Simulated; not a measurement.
# Ca3SiSe: a trial structure relaxed, part 2 of 3

Aim: relax a trial structure of Ca3SiSe and see where it ends.

DFT PBE, scalar-relativistic, plane waves, PAW. The steps go on from the part before.

## 3. Coarse relaxation

input.yaml reads:

```yaml
crystal:
  lattice:
    - [4.53333934, 0.0, 0.0]
    - [0.0, 3.25785271, 3.27235684]
    - [0.0, -3.25785271, 3.27235684]
  atoms:
    - { symbol: Ca, position: [0.5, 0.97842568, 0.4913519] }
    - { symbol: Ca, position: [0.5, 0.4913519, 0.97842568] }
    - { symbol: Ca, position: [0.0, 0.48820475, 0.48820475] }
    - { symbol: Si, position: [0.5, 0.51850384, 0.51850384] }
    - { symbol: Se, position: [0.0, 0.00341385, 0.00341385] }
basis:
  ecutwfc: 420
kpoints:
  mp_grid: { grid: [4, 4, 4] }
hamiltonian:
  xc: pbe
scf:
  occupations: { method: gaussian, width: 0.1 }
  lower_state_search: "off"
output:
  forces: true
  stress: true
  eigenvalues: true
relax:
  adjacent_minimum: "off"
  f_tol: 0.04
  max_steps: 70
  cell: { stress_tol: 0.4 }
```

On the command line:

```sh
$ dft run input.yaml --threads 1 --pin off --max-ram 2560MiB --backend cpu --events-out ev --progress --plain --runs-dir out
```

The program printed:

```text
Warning: RAYON_NUM_THREADS=1 ignored (pool sized by the plan → 1); use --threads N
Engine: dft, aarch64-unknown-linux-gnu
Pseudopotentials: kind: paw
Pseudopotential: Ca, paw, valence charge 10, recommended cutoff 420 eV (normal), Ca.paw
Pseudopotential: Si, paw, valence charge 4, recommended cutoff 420 eV (normal), Si.paw
Pseudopotential: Se, paw, valence charge 16, recommended cutoff 420 eV (normal), Se.paw
Functional definition: PBE
  parameter kappa = 0.804
  parameter beta = 0.06672455060314922
  exchange = pbe_x(kappa = kappa, mu = beta*pi^2/3)
  correlation = pbe_c(beta = beta)
Crystal: 5 atoms, lattice volume = 96.659 Å³
Basis set: ecut = 420 eV, 1891 PW (Γ), exchange–correlation on 64×64×64 points (8 copies of the dense FFT grid, shifted against one another)
Bands: 30, of which v1, the nominal top of the filled ones, is band 25 counted from 1 (24 counted from 0)
Symmetry: 4 space group operations
Space group: Amm2 (ITA 38), of the structure as read, at distance tolerance 4.6e-5 Å
k-points: 21 of 64 (time reversal used)
Non-local potential: Ca, projectors of the file, l = 0: 3, l = 1: 2, l = 2: 2
Non-local potential: Si, projectors of the file, l = 0: 2, l = 1: 2, l = 2: 2
Non-local potential: Se, projectors of the file, l = 0: 2, l = 1: 2, l = 2: 3, l = 3: 1
PAW form: soft (Blöchl's): semilocal exchange-correlation on the pseudo side does not see the compensation charge
PAW one-centre angular grid: Ca, 110 points (default); XC on 64 Gauss nodes
PAW one-centre angular grid: Si, 110 points (default); XC on 64 Gauss nodes
PAW one-centre angular grid: Se, 590 points (default); XC on 64 Gauss nodes
Initial density: superposition of atomic densities (neutral atoms: chi_scale 0, normalization atom), corrected by the library's trained network
Initial wavefunctions: pseudopotential atomic-orbital guess
Functional: x = pbe(κ = 0.804, μ = 0.2195149727645171), c = pbe(β = 0.06672455060314922)
SCF iter   1: F=—  HF=-11551.166657 eV  |F-HF|=—  |Δ(HF+E_count)|=         —  Δρ=6.39e-3  dr2=8.29e-2  ethr=1.77e-3  ⟨swp⟩=7.2  Hψ=3155  notcnv=0
preconditioner: auto → Kerker (q_TF=auto, 2.444 Å⁻¹)  [metal: Δε(μ)=0.032 eV  Ē_g=6.302 eV  σ=0.100 eV  W_gap=0.18  n_scr=26 (ndim 8)  ℏωp=15.1 eV  f_vac=0.000  D(μ)=0.95/eV (n_scr^D=0)]
SCF iter   2: F=—  HF=-11551.154062 eV  |F-HF|=—  |Δ(HF+E_count)|=   1.26e-2  Δρ=4.03e-3  dr2=3.86e-2  ethr=1.66e-4  ⟨swp⟩=1.0  Hψ=798  notcnv=0
SCF iter   3: F=—  HF=-11551.146287 eV  |F-HF|=—  |Δ(HF+E_count)|=   7.77e-3  Δρ=1.05e-3  dr2=1.96e-3  ethr=7.71e-5  ⟨swp⟩=2.0  Hψ=758  notcnv=0
SCF iter   4: F=—  HF=-11551.146191 eV  |F-HF|=—  |Δ(HF+E_count)|=   9.59e-5  Δρ=5.56e-4  dr2=4.62e-4  ethr=3.92e-6  ⟨swp⟩=2.0  Hψ=1128  notcnv=0
SCF iter   5: F=—  HF=-11551.146155 eV  |F-HF|=—  |Δ(HF+E_count)|=   3.57e-5  Δρ=1.61e-4  dr2=3.96e-5  ethr=9.24e-7  ⟨swp⟩=2.0  Hψ=1138  notcnv=0
SCF iter   6: F=—  HF=-11551.146126 eV  |F-HF|=—  |Δ(HF+E_count)|=   2.93e-5  Δρ=5.77e-5  dr2=3.12e-6  ethr=7.91e-8  ⟨swp⟩=2.0  Hψ=1145  notcnv=0  defer=6
SCF iter   7: F=—  HF=-11551.146128 eV  |F-HF|=—  |Δ(HF+E_count)|=   2.08e-6  Δρ=1.32e-5  dr2=2.30e-7  ethr=6.25e-9  ⟨swp⟩=2.0  Hψ=751  notcnv=0  defer=6
SCF iter   8: F=-11551.146128 eV  HF=-11551.146128 eV  |F-HF|=8.79e-9  |Δ(HF+E_count)|=   1.21e-7  Δρ=4.06e-6  dr2=1.76e-8  ethr=2.00e-10  ⟨swp⟩=8.1  Hψ=2609  notcnv=0
SCF 1 converged in 8 iterations: F = -11551.146128 eV  dr2 = 1.76e-8
relax step   1: F+E_penalty+E_count = -11551.14612794 eV  Δ(F+E_penalty+E_count) = +0.000e0 eV  max|allowed force component| = 4.977e0 eV/Å  Δτ_max = 0.0000 Å  P = +44.093 GPa  Ω = 96.659 Å³  (8 SCF iters, dr2 threshold 1.00e-7 eV, accepted)
Crystal: 5 atoms, lattice volume = 110.835 Å³
Basis set: ecut = 420 eV, 2135 PW (Γ), exchange–correlation on 64×64×64 points (8 copies of the dense FFT grid, shifted against one another)
Initial density: handed on by an earlier stage of this run
Initial wavefunctions: those handed on with the density
SCF iter   1: F=—  HF=-11555.451621 eV  |F-HF|=—  |Δ(HF+E_count)|=         —  Δρ=2.34e-2  dr2=2.15e0  ethr=3.10e-3  ⟨swp⟩=8.4  Hψ=2907  notcnv=0
preconditioner: auto → Resta (q_TF=auto, 2.389 Å⁻¹)  ε∞=8.0  [insulator: Δε(μ)=0.177 eV  Ē_g=4.994 eV  σ=0.100 eV  W_gap=0.77  n_scr=26 (ndim 8)  ℏωp=13.2 eV  f_vac=0.003  D(μ)=0.51/eV (n_scr^D=0)  ε∞_Penn≈8.0]
SCF iter   2: F=—  HF=-11554.962461 eV  |F-HF|=—  |Δ(HF+E_count)|=   4.89e-1  Δρ=1.01e-2  dr2=4.69e-1  ethr=3.10e-3  ⟨swp⟩=2.6  Hψ=957  notcnv=0  defer=18
preconditioner: auto → Kerker (q_TF=auto, 2.389 Å⁻¹)  [metal: Δε(μ)=0.062 eV  Ē_g=6.240 eV  σ=0.100 eV  W_gap=0.34  n_scr=26 (ndim 8)  ℏωp=14.1 eV  f_vac=0.000  D(μ)=0.56/eV (n_scr^D=0)]
SCF iter   3: F=—  HF=-11554.830414 eV  |F-HF|=—  |Δ(HF+E_count)|=   1.32e-1  Δρ=3.40e-3  dr2=2.56e-2  ethr=9.39e-4  ⟨swp⟩=3.3  Hψ=918  notcnv=0  defer=18
SCF iter   4: F=—  HF=-11554.827308 eV  |F-HF|=—  |Δ(HF+E_count)|=   3.11e-3  Δρ=1.38e-3  dr2=3.63e-3  ethr=5.12e-5  ⟨swp⟩=2.0  Hψ=1176  notcnv=0  defer=18
SCF iter   5: F=—  HF=-11554.826368 eV  |F-HF|=—  |Δ(HF+E_count)|=   9.40e-4  Δρ=5.18e-4  dr2=3.81e-4  ethr=7.26e-6  ⟨swp⟩=2.0  Hψ=1123  notcnv=0  defer=18
SCF iter   6: F=—  HF=-11554.826402 eV  |F-HF|=—  |Δ(HF+E_count)|=   3.41e-5  Δρ=1.83e-4  dr2=5.04e-5  ethr=7.63e-7  ⟨swp⟩=2.0  Hψ=1139  notcnv=0  defer=18
SCF iter   7: F=—  HF=-11554.826434 eV  |F-HF|=—  |Δ(HF+E_count)|=   3.25e-5  Δρ=6.53e-5  dr2=6.68e-6  ethr=1.01e-7  ⟨swp⟩=2.0  Hψ=748  notcnv=0  defer=18
SCF iter   8: F=-11554.826440 eV  HF=-11554.826440 eV  |F-HF|=2.69e-7  |Δ(HF+E_count)|=   5.44e-6  Δρ=1.71e-5  dr2=3.49e-7  ethr=1.00e-9  ⟨swp⟩=9.6  Hψ=3888  notcnv=0
SCF 2 converged in 8 iterations: F = -11554.826440 eV  dr2 = 3.49e-7
relax step   2: F+E_penalty+E_count = -11554.82644006 eV  Δ(F+E_penalty+E_count) = -3.680e0 eV  max|allowed force component| = 1.431e0 eV/Å  Δτ_max = 0.0806 Å  P = +26.418 GPa  Ω = 110.835 Å³  energy of the carried Pulay correction = -1.278e-3 eV  (8 SCF iters, dr2 threshold 5.00e-7 eV, accepted)
Crystal: 5 atoms, lattice volume = 126.429 Å³
Basis set: ecut = 420 eV, 2509 PW (Γ), exchange–correlation on 64×64×64 points (8 copies of the dense FFT grid, shifted against one another)
iter 1 solved again at ethr=3.02e-3 eV; its pass at ethr=3.10e-3 eV (dr2=1.51e0 eV) is discarded
SCF iter   1: F=—  HF=-11557.270042 eV  |F-HF|=—  |Δ(HF+E_count)|=         —  Δρ=1.76e-2  dr2=1.50e0  ethr=3.02e-3  ⟨swp⟩=1.0  Hψ=4085  notcnv=0
preconditioner: auto → Resta (q_TF=auto, 2.337 Å⁻¹)  ε∞=7.6  [insulator: Δε(μ)=0.188 eV  Ē_g=4.802 eV  σ=0.100 eV  W_gap=0.82  n_scr=26 (ndim 8)  ℏωp=12.4 eV  f_vac=0.006  D(μ)=0.25/eV (n_scr^D=0)  ε∞_Penn≈7.6]
SCF iter   2: F=—  HF=-11556.927389 eV  |F-HF|=—  |Δ(HF+E_count)|=   3.43e-1  Δρ=6.99e-3  dr2=3.07e-1  ethr=3.01e-3  ⟨swp⟩=2.5  Hψ=872  notcnv=0
preconditioner: auto → Kerker (q_TF=auto, 2.337 Å⁻¹)  [metal: Δε(μ)=0.027 eV  Ē_g=4.725 eV  σ=0.100 eV  W_gap=0.15  n_scr=26 (ndim 8)  ℏωp=12.4 eV  f_vac=0.002  D(μ)=0.69/eV (n_scr^D=0)]
SCF iter   3: F=—  HF=-11556.841793 eV  |F-HF|=—  |Δ(HF+E_count)|=   8.56e-2  Δρ=3.01e-3  dr2=2.56e-2  ethr=6.14e-4  ⟨swp⟩=3.0  Hψ=1011  notcnv=0  defer=16
SCF iter   4: F=—  HF=-11556.838039 eV  |F-HF|=—  |Δ(HF+E_count)|=   3.75e-3  Δρ=1.09e-3  dr2=2.53e-3  ethr=5.12e-5  ⟨swp⟩=2.0  Hψ=1144  notcnv=0  defer=16
SCF iter   5: F=—  HF=-11556.837932 eV  |F-HF|=—  |Δ(HF+E_count)|=   1.07e-4  Δρ=4.36e-4  dr2=2.37e-4  ethr=5.07e-6  ⟨swp⟩=2.0  Hψ=1113  notcnv=0  defer=16
SCF iter   6: F=—  HF=-11556.838026 eV  |F-HF|=—  |Δ(HF+E_count)|=   9.46e-5  Δρ=1.37e-4  dr2=3.97e-5  ethr=4.74e-7  ⟨swp⟩=2.0  Hψ=1157  notcnv=0  defer=16
SCF iter   7: F=—  HF=-11556.838056 eV  |F-HF|=—  |Δ(HF+E_count)|=   2.99e-5  Δρ=5.18e-5  dr2=5.12e-6  ethr=7.95e-8  ⟨swp⟩=2.0  Hψ=1122  notcnv=0  defer=16
SCF iter   8: F=-11556.838062 eV  HF=-11556.838062 eV  |F-HF|=1.43e-7  |Δ(HF+E_count)|=   5.38e-6  Δρ=9.61e-6  dr2=1.41e-7  ethr=1.00e-9  ⟨swp⟩=9.6  Hψ=3805  notcnv=0
SCF 3 converged in 8 iterations: F = -11556.838062 eV  dr2 = 1.41e-7
relax step   3: F+E_penalty+E_count = -11556.83806176 eV  Δ(F+E_penalty+E_count) = -2.012e0 eV  max|allowed force component| = 7.477e-1 eV/Å  Δτ_max = 0.0345 Å  P = +14.665 GPa  Ω = 126.429 Å³  energy of the carried Pulay correction = -2.498e-3 eV  (8 SCF iters, dr2 threshold 5.00e-7 eV, accepted)
[... from here on, the SCF cycles and remarks between the steps are left out ...]
relax step   4: F+E_penalty+E_count = -11557.96537723 eV  Δ(F+E_penalty+E_count) = -1.127e0 eV  max|allowed force component| = 3.110e-1 eV/Å  Δτ_max = 0.0573 Å  P = +6.620 GPa  Ω = 143.124 Å³  energy of the carried Pulay correction = -3.632e-3 eV  (8 SCF iters, dr2 threshold 5.00e-7 eV, accepted)
relax step   5: F+E_penalty+E_count = -11558.45995588 eV  Δ(F+E_penalty+E_count) = -4.946e-1 eV  max|allowed force component| = 4.105e-1 eV/Å  Δτ_max = 0.1638 Å  P = +0.908 GPa  Ω = 161.323 Å³  energy of the carried Pulay correction = -4.706e-3 eV  (8 SCF iters, dr2 threshold 5.00e-7 eV, accepted)
relax step   6: F+E_penalty+E_count = -11558.66487798 eV  Δ(F+E_penalty+E_count) = -2.049e-1 eV  max|allowed force component| = 3.858e-1 eV/Å  Δτ_max = 0.1939 Å  P = +0.040 GPa  Ω = 166.832 Å³  energy of the carried Pulay correction = -5.003e-3 eV  (9 SCF iters, dr2 threshold 5.00e-7 eV, accepted)
relax step   7: F+E_penalty+E_count = -11558.76092043 eV  Δ(F+E_penalty+E_count) = -9.604e-2 eV  max|allowed force component| = 4.955e-1 eV/Å  Δτ_max = 0.1953 Å  P = +0.366 GPa  Ω = 169.347 Å³  energy of the carried Pulay correction = -5.135e-3 eV  (8 SCF iters, dr2 threshold 5.00e-7 eV, accepted)
relax step   8: F+E_penalty+E_count = -11558.79990905 eV  Δ(F+E_penalty+E_count) = -3.899e-2 eV  max|allowed force component| = 1.648e-1 eV/Å  Δτ_max = 0.1270 Å  P = -0.174 GPa  Ω = 170.074 Å³  energy of the carried Pulay correction = -5.173e-3 eV  (7 SCF iters, dr2 threshold 5.00e-7 eV, accepted)
relax step   9: F+E_penalty+E_count = -11558.80998300 eV  Δ(F+E_penalty+E_count) = -1.007e-2 eV  max|allowed force component| = 7.458e-2 eV/Å  Δτ_max = 0.0534 Å  P = -0.070 GPa  Ω = 169.939 Å³  energy of the carried Pulay correction = -5.166e-3 eV  (7 SCF iters, dr2 threshold 5.00e-7 eV, accepted)
relax step  10: F+E_penalty+E_count = -11558.81147384 eV  Δ(F+E_penalty+E_count) = -1.491e-3 eV  max|allowed force component| = 1.354e-2 eV/Å  Δτ_max = 0.0118 Å  P = -0.029 GPa  Ω = 169.790 Å³  energy of the carried Pulay correction = -5.158e-3 eV  (6 SCF iters, dr2 threshold 3.48e-7 eV, accepted)
relax step  11: F+E_penalty+E_count = -11558.97735627 eV  Δ(F+E_penalty+E_count) = -1.659e-1 eV  max|allowed force component| = 9.297e-3 eV/Å  Δτ_max = 0.0000 Å  P = +1.416 GPa  Ω = 169.790 Å³  stress off target by 1.75e0 GPa  SCF on the basis re-selected at this cell (its energy is not comparable with the rows above)  (8 SCF iters)
relax step  12: F+E_penalty+E_count = -11559.01803880 eV  Δ(F+E_penalty+E_count) = -4.068e-2 eV  max|allowed force component| = 9.322e-2 eV/Å  Δτ_max = 0.0651 Å  P = +0.424 GPa  Ω = 177.017 Å³  energy of the carried Pulay correction = -3.835e-4 eV  (9 SCF iters, dr2 threshold 5.00e-7 eV, accepted)
relax step  13: F+E_penalty+E_count = -11559.02771832 eV  Δ(F+E_penalty+E_count) = -9.680e-3 eV  max|allowed force component| = 1.096e-1 eV/Å  Δτ_max = 0.0514 Å  P = -0.012 GPa  Ω = 180.258 Å³  energy of the carried Pulay correction = -5.854e-4 eV  (8 SCF iters, dr2 threshold 5.00e-7 eV, accepted)
relax step  14: F+E_penalty+E_count = -11559.03037168 eV  Δ(F+E_penalty+E_count) = -2.653e-3 eV  max|allowed force component| = 3.489e-2 eV/Å  Δτ_max = 0.0304 Å  P = -0.001 GPa  Ω = 179.890 Å³  energy of the carried Pulay correction = -5.622e-4 eV  (8 SCF iters, dr2 threshold 5.00e-7 eV, accepted)
iter 1 solved again at ethr=7.19e-7 eV; its pass at ethr=3.10e-3 eV (dr2=3.59e-4 eV) is discarded
SCF iter   1: F=—  HF=-11559.020641 eV  |F-HF|=—  |Δ(HF+E_count)|=         —  Δρ=3.70e-4  dr2=3.15e-5  ethr=7.19e-7  ⟨swp⟩=3.5  Hψ=4803  notcnv=0
preconditioner: auto → Resta (q_TF=auto, 2.204 Å⁻¹)  ε∞=7.0  [insulator: Δε(μ)=0.099 eV  Ē_g=4.220 eV  σ=0.100 eV  W_gap=0.52  n_scr=30 (ndim 8)  ℏωp=10.4 eV  f_vac=0.107  D(μ)=0.30/eV (n_scr^D=0)  ε∞_Penn≈7.0]
SCF iter   2: F=—  HF=-11559.028406 eV  |F-HF|=—  |Δ(HF+E_count)|=   7.77e-3  Δρ=1.86e-4  dr2=2.57e-6  ethr=6.29e-8  ⟨swp⟩=2.3  Hψ=808  notcnv=0
preconditioner: auto → Kerker (q_TF=auto, 2.204 Å⁻¹)  [metal: Δε(μ)=0.095 eV  Ē_g=4.217 eV  σ=0.100 eV  W_gap=0.50  n_scr=30 (ndim 8)  ℏωp=10.4 eV  f_vac=0.107  D(μ)=0.30/eV (n_scr^D=0)]
SCF iter   3: F=—  HF=-11559.030339 eV  |F-HF|=—  |Δ(HF+E_count)|=   1.93e-3  Δρ=9.35e-5  dr2=2.56e-6  ethr=5.14e-9  ⟨swp⟩=2.6  Hψ=865  notcnv=0
SCF iter   4: F=—  HF=-11559.030947 eV  |F-HF|=—  |Δ(HF+E_count)|=   6.07e-4  Δρ=1.57e-5  dr2=6.72e-7  ethr=5.12e-9  ⟨swp⟩=2.0  Hψ=813  notcnv=0
SCF iter   5: F=—  HF=-11559.030957 eV  |F-HF|=—  |Δ(HF+E_count)|=   1.04e-5  Δρ=7.65e-6  dr2=2.72e-7  ethr=1.34e-9  ⟨swp⟩=2.1  Hψ=1146  notcnv=0
SCF iter   6: F=—  HF=-11559.030959 eV  |F-HF|=—  |Δ(HF+E_count)|=   2.26e-6  Δρ=2.07e-6  dr2=2.98e-8  ethr=5.44e-10  ⟨swp⟩=2.0  Hψ=757  notcnv=0
SCF iter   7: F=-11559.030959 eV  HF=-11559.030959 eV  |F-HF|=1.56e-9  |Δ(HF+E_count)|=   3.10e-8  Δρ=6.19e-7  dr2=1.74e-9  ethr=6.40e-12  ⟨swp⟩=3.2  Hψ=2581  notcnv=0
SCF 15 converged in 7 iterations: F = -11559.030959 eV  dr2 = 1.74e-9
relax step  15: F+E_penalty+E_count = -11559.03095941 eV  Δ(F+E_penalty+E_count) = -5.877e-4 eV  max|allowed force component| = 3.478e-2 eV/Å  Δτ_max = 0.0000 Å  P = -0.001 GPa  Ω = 179.890 Å³  stress off target by 7.03e-2 GPa  SCF on the basis re-selected at this cell (its energy is not comparable with the rows above)  (7 SCF iters)
basis re-selected at this cell: Δ(F+E_penalty+E_count) = -5.877e-4 eV, ΔP = -0.001 GPa vs the last step (what re-selecting the basis moved, of the pressure what is left beyond the Pulay correction that the steps carried, after the strain that the cell walked since its last selection, with what the two solves' SCF thresholds leave and, on support functions, any second-order correction that the steps lacked; it is no measure of the basis error at this ecutwfc). This SCF's stress stands 7.03e-2 GPa from its target on what of the cell is left free (relax.cell.stress_tol is 4.00e-1 GPa) and its largest allowed force component is 3.48e-2 eV/Å (relax.f_tol is 4.00e-2 eV/Å): within both
SCF converged after 7 iterations
Free energy (F): -11559.030959 eV
Harris-Foulkes:  -11559.030959 eV  (|F-HF|=1.56e-9)
Internal energy: -11559.029427 eV  (E = F + TS)
E sigma→0 (E₀):  -11559.030193 eV
Entropy (-TS):   -0.001532 eV (-0.306 meV/atom)
Fermi energy:    4.792286 eV
--- Per-component energies (eV) ---
  E_band       = -944.005650
  E_kinetic    = 989.725764
  E_local      = -5917.287675  (includes V_loc(G=0)·N_el)
  E_nonlocal   = -378.216018
  E_hartree    = 2498.095401
  E_xc         = -570.152670
  E_vxc        = -657.101348  (∫ρ·V_xc dr)
  E_paw        = -4999.207826  (= ΣΔE_a)
  E_vpaw       = 22.682572  (= ΣTr[D̂ρ^β])
  E_aug_tail   = -0.000605  (compensation charges beyond the density's cutoff)
  E_ewald      = -3181.985798
  E_smearing   = -0.001532  (= −TS)
  E_closure    = -0.000000  (closes the sum)
  Σ components = -11559.030959   (vs F -11559.030959, Δ=0.00e0)
--- Forces (eV/Å), atoms counted from 1 ---
  atom   1  Ca    -0.00000000    -0.03478035     0.00334483
  atom   2  Ca    -0.00000000     0.03478035     0.00334483
  atom   3  Ca     0.00000000    -0.00000000     0.00511891
  atom   4  Si     0.00000000    -0.00000000    -0.01768529
  atom   5  Se     0.00000000    -0.00000000     0.00591488
  max |Σ_I F_I| component: 3.82e-5 eV/Å
--- Stress (GPa, compression-positive) ---
       -0.070260      -0.000000       0.000000
       -0.000000       0.058423      -0.000000
        0.000000      -0.000000       0.007725
  P = ⅓ Tr σ = -0.0014 GPa (-0.014 kbar)
--- Band table (eV; the first three rows and the last of 21) ---
  k-point 0: bands = ["-42.4552", "-42.4543", "-42.4298", "-42.4159", "-42.4136", "-36.8173", "-36.7988", "-36.1918", "-17.9911", "-17.8860", "-17.8502", "-17.8232", "-17.7212", "-17.6576", "-17.3309", "-17.2402", "-17.1296", "-7.4639", "-2.0143", "2.0452", "2.2496", "2.4433", "4.2390", "4.3819", "4.7429", "4.8375", "5.7234", "6.2764", "6.5445", "6.8406"]
  k-point 1: bands = ["-42.4552", "-42.4543", "-42.4298", "-42.4159", "-42.4136", "-36.8167", "-36.7993", "-36.1918", "-17.9883", "-17.8850", "-17.8484", "-17.8244", "-17.7253", "-17.6580", "-17.3319", "-17.2411", "-17.1303", "-7.4555", "-1.9086", "2.0560", "2.1144", "2.4228", "3.5750", "4.3236", "4.6087", "5.4933", "5.9586", "6.2044", "6.7609", "6.9018"]
  k-point 2: bands = ["-42.4552", "-42.4543", "-42.4298", "-42.4159", "-42.4136", "-36.8161", "-36.8000", "-36.1918", "-17.9855", "-17.8839", "-17.8463", "-17.8259", "-17.7297", "-17.6584", "-17.3329", "-17.2421", "-17.1309", "-7.4471", "-1.7936", "1.9939", "2.0672", "2.4153", "3.0894", "4.3267", "4.4888", "6.0233", "6.2311", "6.2547", "6.8086", "7.0667"]
  k-point 20: bands = ["-42.4552", "-42.4543", "-42.4298", "-42.4159", "-42.4136", "-36.8158", "-36.8001", "-36.1917", "-17.9983", "-17.8704", "-17.8509", "-17.8295", "-17.7569", "-17.6373", "-17.3321", "-17.2409", "-17.1310", "-7.4105", "-1.1417", "1.4783", "1.9651", "2.3000", "3.0295", "3.2708", "3.4531", "6.2102", "6.4562", "7.0351", "7.3060", "7.3099"]
--- Relaxed structure (13 steps of the walk, 13 accepted, 2 SCFs on fresh bases) ---
  F+E_penalty+E_count = -11559.03095941 eV   max|allowed force component| = 3.478e-2 eV/Å   (the final SCF, on the basis selected at the relaxed cell)
  cell:  # Å, volume = 179.8901 Å³
    - [5.497854040933328, -1.5267115119447568e-32, -6.42074934930038e-33]
    - [-1.5606375369394445e-32, 3.855728565990191, 4.243043927429749]
    - [6.336836305456363e-33, -3.855728565990191, 4.243043927429749]
  atoms:
    - { symbol: Ca, position: [0.5, 0.9879374317541119, 0.42168742060343534] }
    - { symbol: Ca, position: [0.5, 0.42168742060343534, 0.9879374317541119] }
    - { symbol: Ca, position: [-1.5665861602868544e-34, 0.457304489231221, 0.457304489231221] }
    - { symbol: Si, position: [0.5, 0.4961908551544637, 0.4961908551544637] }
    - { symbol: Se, position: [-1.5665861602868527e-34, 0.11677982325676857, 0.11677982325676854] }
```

Wall time 2.3 min (1 thread of Arm Neoverse V1, shared host); peak memory 0.42 GiB.

Relaxation path:

```
step  E - E(step 1) (eV/cell)  largest force component (eV/Å)  pressure (GPa)  volume (Å³)
   1                   0.0000                          4.9765           44.09        96.66
   2                  -3.6803                          1.4311           26.42       110.84
   3                  -5.6919                          0.7477           14.67       126.43
   4                  -6.8192                          0.3110            6.62       143.12
   5                  -7.3138                          0.4105            0.91       161.32
   6                  -7.5187                          0.3858            0.04       166.83
   7                  -7.6148                          0.4955            0.37       169.35
   8                  -7.6538                          0.1648           -0.17       170.07
   9                  -7.6639                          0.0746           -0.07       169.94
  10                  -7.6653                          0.0135           -0.03       169.79
  11                  -7.8312                          0.0093            1.42       169.79
  12                  -7.8719                          0.0932            0.42       177.02
  13                  -7.8816                          0.1096           -0.01       180.26
  14                  -7.8842                          0.0349            0.00       179.89
  15                  -7.8848                          0.0348            0.00       179.89
```

Step 1 is the start. Steps 11, 15 each repeat the geometry before them on a plane-wave basis chosen anew, so the energy can jump there without any move.

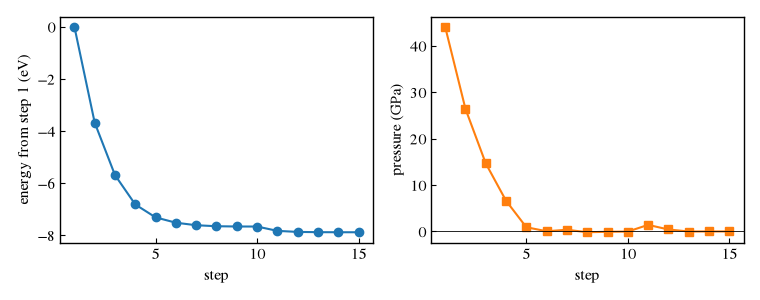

Energy and pressure along the relaxation.

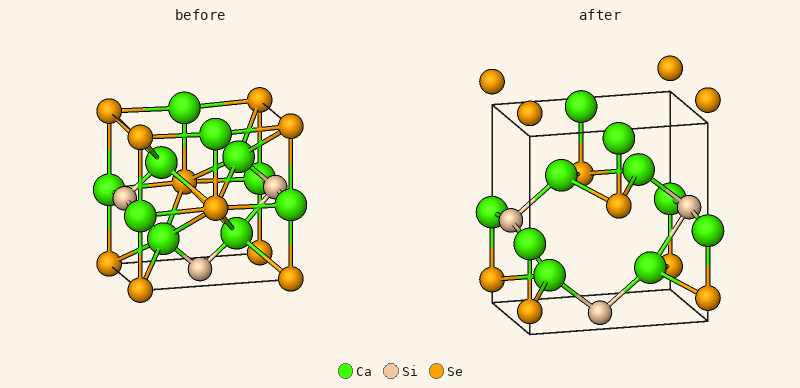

Before and after, at one scale.

Lengths and angles in the start's conventional setting:

|  | before | after | change |
| --- | --- | --- | --- |
| a (Å) | 4.533 | 5.498 | +21.3 % |
| b (Å) | 6.516 | 7.711 | +18.4 % |
| c (Å) | 6.545 | 8.486 | +29.7 % |
| volume (Å³/atom) | 19.33 | 35.98 | +86.1 % |
| shortest distance (Å) | 2.127 | 2.769 | +30.2 % |
| space group (0.01 Å) | Amm2 | Amm2 | same |

The run keeps the 4 symmetry operations of the start, so it could not have lowered the symmetry.

[end of part 2 of 3]
